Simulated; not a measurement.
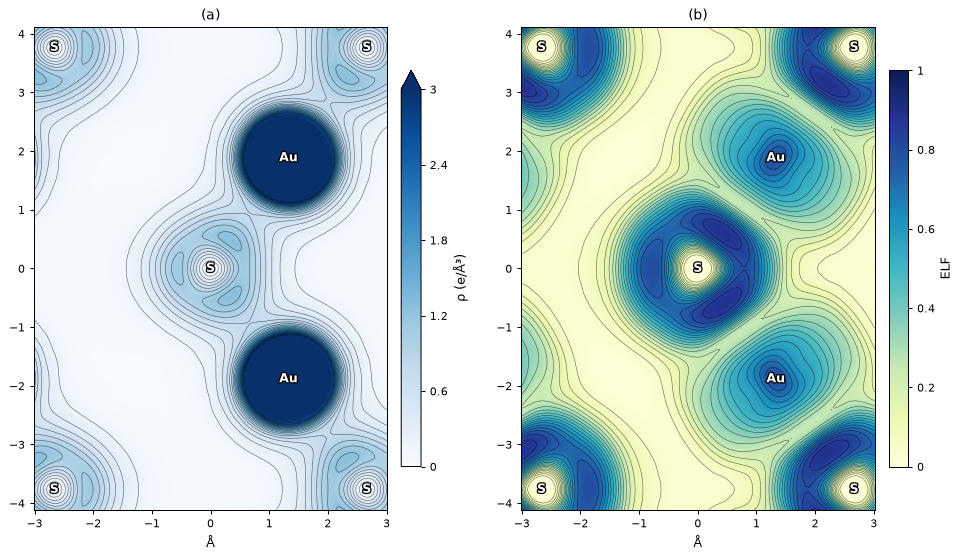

*Au2S. (a) valence electron density; (b) electron localisation function on the (11̄0) plane of the conventional cell.*

Space group Pn-3m.

Theory: DFT PBE, scalar-relativistic, plane waves, PAW.

Core electrons are frozen (PAW), and the valence fields are smoothed inside the atomic spheres.

```
S Au
1.0
     5.32678    0.00000    0.00000
     0.00000    5.32678    0.00000
     0.00000    0.00000    5.32678
S Au
2 4
Direct
  0.00000 0.00000 0.00000
  0.50000 0.50000 0.50000
  0.25000 0.25000 0.25000
  0.25000 0.75000 0.75000
  0.75000 0.75000 0.25000
  0.75000 0.25000 0.75000
```

Question: Interpret the plot.

Answer:
- Atoms in the plane: S and Au.
- Au–S (2.31 Å): ρ at the midpoint is about 0.75 e/Å³; the ELF peaks at about 0.90 in the valence shell of S, 0.7 Å from its nucleus, and is about 0.40 at the midpoint.
- Between the atoms the lowest density in this plane is 0.008 e/Å³.
- The features right at Au lie inside the PAW spheres, where the map follows smoothed inner orbitals and isn't to be read closely.

Question: Metal or insulator at this level of theory?

Answer: It is gapped, with a Kohn–Sham gap of 2.0 eV on the k-point mesh (the band edges may lie off the mesh, which would make the gap smaller).

The PBE cell relaxation behind this (6 atoms in its input) took 22 s (wall time) on one thread of Intel Xeon at 2.7 GHz, with a peak memory of 0.47 GiB. Command: `dft run input.yaml --threads 1 --pin off --max-ram 2560MiB --backend cpu --events-out ev --progress --plain --runs-dir out`. The host was shared, and the program was a development build.
